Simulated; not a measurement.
# Al2O3 (Corundum): converging the G0W0 gap

Aim: see how the G0W0 gap of Al2O3 (Corundum) on PBE moves with empty bands and screening cutoff, and what each rung costs.

Program: an electronic-structure code. Level of theory: G0W0 on PBE, plane waves, PAW. Results are calculated unless marked as measured.

## (1) The starting structure

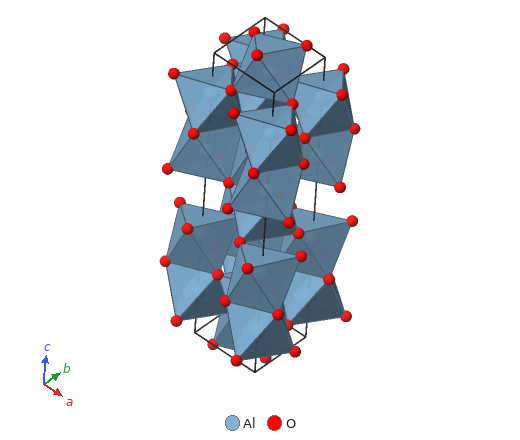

Start, viewed slightly off an axis; aluminium light blue, oxygen red. This picture shows the conventional cell, with its axes. Some periodic images of atoms are drawn too.

The cell and positions come from the Crystallography Open Database and are kept as given unless a step says otherwise. The default PAW set here is soft_2. Its files were made with PBE.

## (2) 76 empty bands, screening to 54 eV

Now the one-shot GW correction: screening in the RPA, then the self-energy of the levels asked for.

File input.yaml:

```yaml
crystal:
  lattice:
    - [2.38025, 1.3742379782, 4.3318666667]
    - [-2.38025, 1.3742379782, 4.3318666667]
    - [0.0, -2.7484759565, 4.3318666667]
  atoms:
    - { symbol: Al, position: [0.35216, 0.35216, 0.35216] }
    - { symbol: Al, position: [0.14784, 0.14784, 0.14784] }
    - { symbol: Al, position: [0.64784, 0.64784, 0.64784] }
    - { symbol: Al, position: [0.85216, 0.85216, 0.85216] }
    - { symbol: O, position: [0.55668, 0.94332, 0.25] }
    - { symbol: O, position: [0.25, 0.55668, 0.94332] }
    - { symbol: O, position: [0.94332, 0.25, 0.55668] }
    - { symbol: O, position: [0.44332, 0.05668, 0.75] }
    - { symbol: O, position: [0.75, 0.44332, 0.05668] }
    - { symbol: O, position: [0.05668, 0.75, 0.44332] }
kpoints:
  mp_grid: { grid: [4, 4, 4] }
hamiltonian:
  xc: pbe
scf:
  occupations: { method: fixed }
gw:
  n_empty_bands: 76
  ecut_chi: 54
  qp_bands: [v3, c3]
  qp_kpoints: band_edges
  screening: { model: contour_deformation }
```

Started as:

```sh
$ dft run input.yaml --threads 3 --pin off --max-ram 92160MiB --backend cuda --events-out ev --progress --plain --runs-dir out --devices 1 --max-vram 13GiB  # rebuilt from the run's record
```

Numbers of over 12 decimals in the logs are rounded to 6 here.

The log of the run:

```text
GPUs: using 1 of 1 available (devices: 1).
Engine: dft, x86_64-unknown-linux-gnu
Pseudopotentials: kind: paw
Pseudopotential: Al, paw, valence charge 3, recommended cutoff 420 eV (normal), Al.paw
Pseudopotential: O, paw, valence charge 6, recommended cutoff 420 eV (normal), O.paw
Functional definition: PBE
  parameter kappa = 0.804
  parameter beta = 0.066725
  exchange = pbe_x(kappa = kappa, mu = beta*pi^2/3)
  correlation = pbe_c(beta = beta)
device memory: the entry about to start is reckoned to put 1.7 GiB on a device that reports 54.2 GiB free (of which the cap on the GPU budget leaves the run 13.0 GiB)
GPU FFT provider: cuFFT
GPU libraries: cuBLAS 13.8.2, cuFFT 12.4.0, cuSOLVER 12.3.4
Crystal: 10 atoms, lattice volume = 85.018 Å³
Basis set: ecut = 420 eV, 1653 PW (Γ)
Bands: 34, of which v1, the nominal top of the filled ones, is band 24 counted from 1 (23 counted from 0)
Symmetry: 12 space group operations
Space group: R-3c (ITA 167), of the structure as read, at distance tolerance 4.4e-5 Å
k-points: 13 of 64
Non-local potential: Al, projectors of the file, l = 0: 2, l = 1: 2, l = 2: 1
Non-local potential: O, projectors of the file, l = 0: 2, l = 1: 2, l = 2: 1
PAW form: soft (Blöchl's): semilocal exchange-correlation on the pseudo side does not see the compensation charge
PAW one-centre angular grid: Al, 110 points (default); XC on 64 Gauss nodes
PAW one-centre angular grid: O, 110 points (default); XC on 64 Gauss nodes
Initial density: superposition of atomic densities (neutral atoms: chi_scale 0, normalization atom), corrected by the library's trained network
Initial wavefunctions: pseudopotential atomic-orbital guess
GPU buffer pool allocated for 46656 grid points (all kernels)
GPU transforms: local potential and band sums: pruned to the plane-wave sphere, on 36×36×36
Functional: x = pbe(κ = 0.804, μ = 0.219515), c = pbe(β = 0.066725)
SCF iter   1: F=—  HF=-5569.548618 eV  |F-HF|=—  |Δ(HF+E_count)|=         —  Δρ=1.69e-3  dr2=1.16e-3  ethr=1.77e-3  ⟨swp⟩=5.3  Hψ=1777  notcnv=0  defer=87
preconditioner: auto → Resta (q_TF=auto, 2.480 Å⁻¹)  ε∞=3.5  [insulator: Δε(μ)=6.209 eV  Ē_g=17.621 eV  n_scr=20 (ndim 8)  ℏωp=27.9 eV  f_vac=0.000  ε∞_Penn≈3.5]
SCF iter   2: F=—  HF=-5569.550190 eV  |F-HF|=—  |Δ(HF+E_count)|=   1.57e-3  Δρ=8.67e-4  dr2=2.49e-4  ethr=2.42e-6  ⟨swp⟩=2.1  Hψ=885  notcnv=0  defer=104
SCF iter   3: F=—  HF=-5569.550790 eV  |F-HF|=—  |Δ(HF+E_count)|=   6.00e-4  Δρ=2.46e-4  dr2=2.78e-5  ethr=5.20e-7  ⟨swp⟩=2.0  Hψ=656  notcnv=0  defer=104
SCF iter   4: F=—  HF=-5569.550832 eV  |F-HF|=—  |Δ(HF+E_count)|=   4.24e-5  Δρ=4.77e-5  dr2=1.01e-6  ethr=5.79e-8  ⟨swp⟩=2.0  Hψ=628  notcnv=0  defer=88
iter 5 did not close the SCF: its close was put off for the readings that it lacked (scf_convergence_deferred on its scf_iter line)
SCF iter   5: F=-5569.550833 eV  HF=-5569.550833 eV  |F-HF|=1.08e-8  |Δ(HF+E_count)|=   1.09e-6  Δρ=9.38e-6  dr2=3.27e-8  ethr=2.10e-9  ⟨swp⟩=2.0  Hψ=704  notcnv=0  defer=90
SCF iter   6: F=-5569.550833 eV  HF=-5569.550833 eV  |F-HF|=1.32e-9  |Δ(HF+E_count)|=   2.51e-9  Δρ=2.09e-6  dr2=2.10e-9  ethr=6.81e-11  ⟨swp⟩=10.0  Hψ=2376  notcnv=0
SCF 1 converged in 6 iterations: F = -5569.550833 eV  dr2 = 2.10e-9
  greatest PAW one-centre occupation: 0.859 electrons in one spin orbital (limit 2), on the O atom at site 9 (counted from 0), in its partial waves of l = 0
device memory: the entry about to start is reckoned to put 2.3 GiB on a device that reports 54.7 GiB free (of which the cap on the GPU budget leaves the run 13.0 GiB)
NSCF: frozen V_eff on 13 k-points
the band table was solved once the SCF had ended and its energy, with any forces and stress, was formed, with the checks that follow a solve (1789 applications of the Hamiltonian). They found nothing against the state; the energy, forces and stress were not computed again (output.eigenvalues in the input reference)
device memory: the entry about to start is reckoned to put 3.4 GiB on a device that reports 54.4 GiB free (of which the cap on the GPU budget leaves the run 13.0 GiB)
NSCF: frozen V_eff on 13 k-points
G₀W₀ screening: q 1/13
[... further progress lines ...]
device memory: the entry about to start is reckoned to put 0.5 GiB on a device that reports 60.0 GiB free (of which the cap on the GPU budget leaves the run 13.0 GiB)
NSCF: frozen V_eff on 1 k-points
device memory: the entry about to start is reckoned to put 0.5 GiB on a device that reports 59.8 GiB free (of which the cap on the GPU budget leaves the run 13.0 GiB)
NSCF: frozen V_eff on 1 k-points
device memory: the entry about to start is reckoned to put 0.5 GiB on a device that reports 59.8 GiB free (of which the cap on the GPU budget leaves the run 13.0 GiB)
NSCF: frozen V_eff on 1 k-points
SCF converged after 6 iterations
Free energy (F): -5569.550833 eV
Harris-Foulkes:  -5569.550833 eV  (|F-HF|=1.32e-9)
Internal energy: -5569.550833 eV  (E = F + TS)
E sigma→0 (E₀):  -5569.550833 eV
Fermi energy:    7.750965 eV
--- Per-component energies (eV) ---
  E_band       = 66.968517
  E_kinetic    = 1184.755987
  E_local      = -1979.100557  (includes V_loc(G=0)·N_el)
  E_nonlocal   = 324.570045
  E_hartree    = 734.071986
  E_xc         = -613.960366
  E_vxc        = -697.572498  (∫ρ·V_xc dr)
  E_paw        = -2822.172533  (= ΣΔE_a)
  E_vpaw       = -233.842790  (= ΣTr[D̂ρ^β])
  E_aug_tail   = 0.015174  (compensation charges beyond the density's cutoff)
  E_ewald      = -2397.730569
  E_smearing   = -0.000000  (= −TS)
  E_closure    = 0.000000  (closes the sum)
  Σ components = -5569.550833   (vs F -5569.550833, Δ=0.00e0)
--- Band table (eV; the first three rows and the last of 13) ---
  k-point 0: bands = [... 20 lower, 7.2534, 7.7066, 7.7066, 7.7510, 13.9678, 16.9106, 18.5127, 19.2898, ... 6 higher]
  k-point 1: bands = [... 20 lower, 6.9864, 7.3014, 7.5967, 7.6382, 15.2220, 17.8162, 17.9062, 18.5498, ... 6 higher]
  k-point 2: bands = [... 20 lower, 6.8416, 6.8416, 7.4771, 7.4771, 17.2217, 17.2217, 17.4052, 17.4052, ... 6 higher]
  k-point 12: bands = [... 20 lower, 7.3684, 7.3684, 7.3684, 7.3684, 16.4293, 16.4293, 18.8590, 18.8590, ... 6 higher]
--- G₀W₀: contour deformation, 5 samples at zero and on the imaginary axis and 2 off it, 64 q-points, 76 empty bands' worth ---
  eigenvalues of the whole cell's RPA ε∞ on this k-mesh (on a slab, of 1 + 4πα/V) = 3.1052, 3.1346, 3.1346; static W/v taken at q = 0 is 0.319964
  bands read: the sum over 100 bands ends inside a degenerate multiplet in 2 slots, whose members it reads at an even weight; the widest, k=0: bands 100 to 101 (counted from 1) at 1/2 each
  gw.qp_kpoints: band_edges: 11 of 13 stored k-points solved, in 1 pass; an edge of the gap read off the rows below is read off those points alone
    valence top: of the k-points left out ik 10 came nearest to being solved in a further pass, in band 24 (counted from 1, as in the quasiparticle table): it holds the edge there only if its correction is more favourable than any solved in that band by at least 0.513 eV; those differ by 0.159 eV
    conduction bottom: of the k-points left out ik 10 came nearest to being solved in a further pass, in band 25 (counted from 1, as in the quasiparticle table): it holds the edge there only if its correction is more favourable than any solved in that band by at least 2.830 eV; those differ by 0.399 eV
    ik  band        ε_KS         Σx   Σc(E_QP)       V_xc       Z   E_QP_lin       E_QP  E_QP is
     0    22      7.7066   -26.9900     4.6987   -21.3928  0.8179     6.8026     6.8081  root
     0    23      7.7066   -26.9900     4.6987   -21.3928  0.8179     6.8026     6.8081  root
     0    24      7.7510   -26.9138     4.6596   -21.3873  0.8184     6.8790     6.8841  root
     0    25     13.9678   -11.3835    -3.7441   -16.6328  0.8588    15.4839    15.4731  root
     0    26     16.9106    -7.9116    -4.0188   -13.5347  0.8604    18.5288    18.5149  root
     0    27     18.5127   -10.0280    -4.1422   -16.4078  0.8515    20.7809    20.7502  root
     1    22      7.3014   -26.5359     4.7959   -20.7076  0.8146     6.2612     6.2689  root
     1    23      7.5967   -26.8143     4.7392   -21.1261  0.8167     6.6414     6.6477  root
     1    24      7.6382   -26.8054     4.7220   -21.1611  0.8170     6.7101     6.7160  root
     1    25     15.2220   -11.9853    -3.7039   -17.4196  0.8525    16.9679    16.9525  root
     1    26     17.8162    -9.4428    -4.0632   -15.5046  0.8548    19.8379    19.8148  root
     1    27     17.9062    -8.6801    -4.0538   -14.5585  0.8539    19.7505    19.7309  root
     2    22      6.8416   -26.1453     4.8705   -20.1231  0.8122     5.6797     5.6899  root
     2    23      7.4771   -26.6211     4.7865   -20.8352  0.8153     6.4705     6.4777  root
     2    24      7.4771   -26.6211     4.7865   -20.8352  0.8153     6.4705     6.4777  root
     2    25     17.2217   -10.6074    -3.9792   -16.4907  0.8480    19.1476    19.1258  root
     2    26     17.2217   -10.6074    -3.9792   -16.4907  0.8480    19.1476    19.1258  root
     2    27     17.4052    -9.2525    -4.0491   -15.1779  0.8561    19.3015    19.2816  root
     3    22      7.1554   -26.3637     4.8574   -20.4132  0.8130     6.0534     6.0624  root
     3    23      7.4871   -26.6781     4.7092   -21.0193  0.8169     6.5312     6.5375  root
     3    24      7.5835   -26.8318     4.7384   -21.1425  0.8167     6.6263     6.6326  root
     3    25     15.4852   -11.9691    -3.7241   -17.4618  0.8515    17.2702    17.2537  root
     3    26     17.8853    -9.5193    -4.0671   -15.6005  0.8545    19.9229    19.8994  root
     3    27     17.9292    -8.6835    -4.0480   -14.5400  0.8530    19.7573    19.7378  root
[...]
9    26     17.2598   -11.6040    -4.0232   -17.6914  0.8461    19.3500    19.3240  root
     9    27     17.5566    -7.6726    -3.9684   -13.3048  0.8572    19.2362    19.2204  root
    12    22      7.3684   -26.7487     4.7744   -20.9898  0.8159     6.3769     6.3838  root
    12    23      7.3684   -26.7487     4.7744   -20.9898  0.8159     6.3769     6.3838  root
    12    24      7.3684   -26.7487     4.7744   -20.9898  0.8159     6.3769     6.3838  root
    12    25     16.4293   -10.5419    -3.9228   -16.2397  0.8516    18.2221    18.2043  root
    12    26     16.4293   -10.5419    -3.9228   -16.2397  0.8516    18.2221    18.2043  root
    12    27     18.8590    -7.1141    -4.1492   -13.0268  0.8591    20.6410    20.6225  root
```

Elapsed: 9.7 s, on 1 × NVIDIA H100 80GB HBM3 (shared by 6 runs) with 3 threads of AMD EPYC 7R13 (Zen 3), shared host; peak memory 1.1 GiB; 13 s of CPU time.

Numbers from this step:

- bands summed: 100
- RPA ε∞ on this mesh (eigenvalues): 3.105, 3.135, 3.135
- plane waves in the screening matrix: 71
- q-points in the mesh: 64
- G0W0 gap on the mesh: 8.589 eV
- k of the valence top: 0, 0, 0
- k of the conduction bottom: 0, 0, 0
- starting gap on the mesh: 6.217 eV
- Z at the valence top: 0.8184
- Z at the conduction bottom: 0.8588
- least direct G0W0 gap on the computed points: 8.589 eV

The gap on the mesh goes from 6.22 eV to 8.59 eV, a correction of +2.37 eV. Between the two edge states, bare exchange in place of the xc potential would open the gap by 10.78 eV, and correlation takes back 8.40 eV.

## (3) 216 empty bands, screening to 108 eV

Bands and screening cutoff are moved together, since each hides the error of the other.

Changes to input.yaml since step 2:

```diff
@@ -23,4 +23,4 @@
 gw:
-  n_empty_bands: 76
-  ecut_chi: 54
+  n_empty_bands: 216
+  ecut_chi: 108
   qp_bands: [v3, c3]
```

The log of the run:

```text
GPUs: using 1 of 1 available (devices: 1).
[...]
GPU FFT provider: cuFFT
GPU libraries: cuBLAS 13.8.2, cuFFT 12.4.0, cuSOLVER 12.3.4
Crystal: 10 atoms, lattice volume = 85.018 Å³
Basis set: ecut = 420 eV, 1653 PW (Γ)
Bands: 34, of which v1, the nominal top of the filled ones, is band 24 counted from 1 (23 counted from 0)
Symmetry: 12 space group operations
[...]
k-points: 13 of 64
[...]
GPU buffer pool allocated for 46656 grid points (all kernels)
[...]
SCF iter   1: F=—  HF=-5569.548618 eV  |F-HF|=—  |Δ(HF+E_count)|=         —  Δρ=1.69e-3  dr2=1.16e-3  ethr=1.77e-3  ⟨swp⟩=5.3  Hψ=1777  notcnv=0  defer=87
[...]
SCF iter   6: F=-5569.550833 eV  HF=-5569.550833 eV  |F-HF|=1.32e-9  |Δ(HF+E_count)|=   2.51e-9  Δρ=2.09e-6  dr2=2.10e-9  ethr=6.81e-11  ⟨swp⟩=10.0  Hψ=2376  notcnv=0
SCF 1 converged in 6 iterations: F = -5569.550833 eV  dr2 = 2.10e-9
[...]
NSCF: frozen V_eff on 13 k-points
[...]
G₀W₀ screening: q 1/13
[... further progress lines ...]
[...]
SCF converged after 6 iterations
Free energy (F): -5569.550833 eV
[...]
Internal energy: -5569.550833 eV  (E = F + TS)
E sigma→0 (E₀):  -5569.550833 eV
Fermi energy:    7.750965 eV
[...]
--- Band table (eV; the first three rows and the last of 13) ---
  k-point 0: bands = [... 20 lower, 7.2534, 7.7066, 7.7066, 7.7510, 13.9678, 16.9106, 18.5127, 19.2898, ... 6 higher]
  k-point 1: bands = [... 20 lower, 6.9864, 7.3014, 7.5967, 7.6382, 15.2220, 17.8162, 17.9062, 18.5498, ... 6 higher]
  k-point 2: bands = [... 20 lower, 6.8416, 6.8416, 7.4771, 7.4771, 17.2217, 17.2217, 17.4052, 17.4052, ... 6 higher]
  k-point 12: bands = [... 20 lower, 7.3684, 7.3684, 7.3684, 7.3684, 16.4293, 16.4293, 18.8590, 18.8590, ... 6 higher]
[...]
0    22      7.7066   -26.9900     4.3999   -21.3928  0.8096     6.4999     6.5094  root
     0    23      7.7066   -26.9900     4.3999   -21.3928  0.8096     6.4999     6.5094  root
     0    24      7.7510   -26.9138     4.3456   -21.3873  0.8104     6.5609     6.5701  root
     0    25     13.9678   -11.3835    -3.8834   -16.6328  0.8522    15.3421    15.3337  root
     0    26     16.9106    -7.9116    -4.3114   -13.5347  0.8561    18.2312    18.2223  root
     0    27     18.5127   -10.0280    -4.5130   -16.4078  0.8464    20.3998    20.3794  root
     1    22      7.3014   -26.5359     4.5205   -20.7076  0.8071     5.9814     5.9936  root
     1    23      7.5967   -26.8143     4.4487   -21.1261  0.8087     6.3468     6.3572  root
[...]
12    24      7.3684   -26.7487     4.4849   -20.9898  0.8081     6.0831     6.0943  root
    12    25     16.4293   -10.5419    -4.1751   -16.2397  0.8453    17.9644    17.9520  root
    12    26     16.4293   -10.5419    -4.1751   -16.2397  0.8453    17.9644    17.9520  root
    12    27     18.8590    -7.1141    -4.4979   -13.0268  0.8561    20.2852    20.2738  root
```

Wall time 14 s (1 × NVIDIA H100 80GB HBM3 (shared by 6 runs) with 3 threads); peak memory 1.2 GiB; 23 s of CPU time.

This step gave:

| Item | Value |
| --- | --- |
| bands summed | 240 |
| RPA ε∞ on this mesh (eigenvalues) | 3.078, 3.118, 3.118 |
| plane waves in the screening matrix | 211 |
| q-points in the mesh | 64 |
| G0W0 gap on the mesh | 8.764 eV |
| k of the valence top | 0, 0, 0 |
| k of the conduction bottom | 0, 0, 0 |
| starting gap on the mesh | 6.217 eV |
| Z at the valence top | 0.8104 |
| Z at the conduction bottom | 0.8522 |
| least direct G0W0 gap on the computed points | 8.764 eV |

Against the run with 4×4×4 mesh, 76 empty bands, screening to 54 eV, the gap moves by +0.17 eV.

## (4) 466 empty bands, screening to 180 eV

Changes to input.yaml since step 3:

```diff
@@ -23,4 +23,4 @@
 gw:
-  n_empty_bands: 216
-  ecut_chi: 108
+  n_empty_bands: 466
+  ecut_chi: 180.0
   qp_bands: [v3, c3]
```

The log of the run:

```text
GPUs: using 1 of 1 available (devices: 1).
[...]
GPU FFT provider: cuFFT
GPU libraries: cuBLAS 13.8.2, cuFFT 12.4.0, cuSOLVER 12.3.4
Crystal: 10 atoms, lattice volume = 85.018 Å³
Basis set: ecut = 420 eV, 1653 PW (Γ)
Bands: 34, of which v1, the nominal top of the filled ones, is band 24 counted from 1 (23 counted from 0)
Symmetry: 12 space group operations
[...]
k-points: 13 of 64
[...]
1    23      7.5967   -26.8143     4.1565   -21.1261  0.8050     6.0488     6.0650  root
[...]
12    24      7.3684   -26.7487     4.1953   -20.9898  0.8045     5.7876     5.8048  root
    12    25     16.4293   -10.5419    -4.3096   -16.2397  0.8433    17.8275    17.8175  root
    12    26     16.4293   -10.5419    -4.3096   -16.2397  0.8433    17.8275    17.8175  root
    12    27     18.8590    -7.1141    -4.6140   -13.0268  0.8560    20.1672    20.1578  root
[key lines of the parts left out:]
SCF converged after 6 iterations
Free energy (F): -5569.550833 eV
Fermi energy:    7.750965 eV
```

The job ended after 29 s (1 × NVIDIA H100 80GB HBM3 (shared by 6 runs) with 3 threads; peak memory 1.7 GiB).

This step gave:

```yaml
bands_summed: 490
rpa_eps_infinity_on_this_mesh_eigenvalues: 3.058, 3.089, 3.089
plane_waves_in_the_screening_matrix: 465
g0w0_gap_on_the_mesh: 8.971 eV
k_of_the_valence_top: 0, 0, 0
k_of_the_conduction_bottom: 0, 0, 0
starting_gap_on_the_mesh: 6.217 eV
least_direct_g0w0_gap_on_the_computed_points: 8.971 eV
```

Against the run with 4×4×4 mesh, 216 empty bands, screening to 108 eV, the gap moves by +0.21 eV.

(Part 1 of 2 ends here.)

[Paths, hosts, dates, memory and timing lines, banners, echoed tables and standing remarks are left out of the program output.]

[Logs are printed without paths, hosts, clocks, repeated set-up lines and the standing remarks that a program may print on its own settings, such as how far it seeks lower states.]

[Runs of the session that timed out or met a known fault of the program may be left out.]

[Cells called generated may have been cut or substituted from an entry of the Crystallography Open Database or the Materials Project.]

[Hosts, paths, dates, database ids (printed as entryN), source tags and the programs' standing remarks are cut or masked in the printed files.]
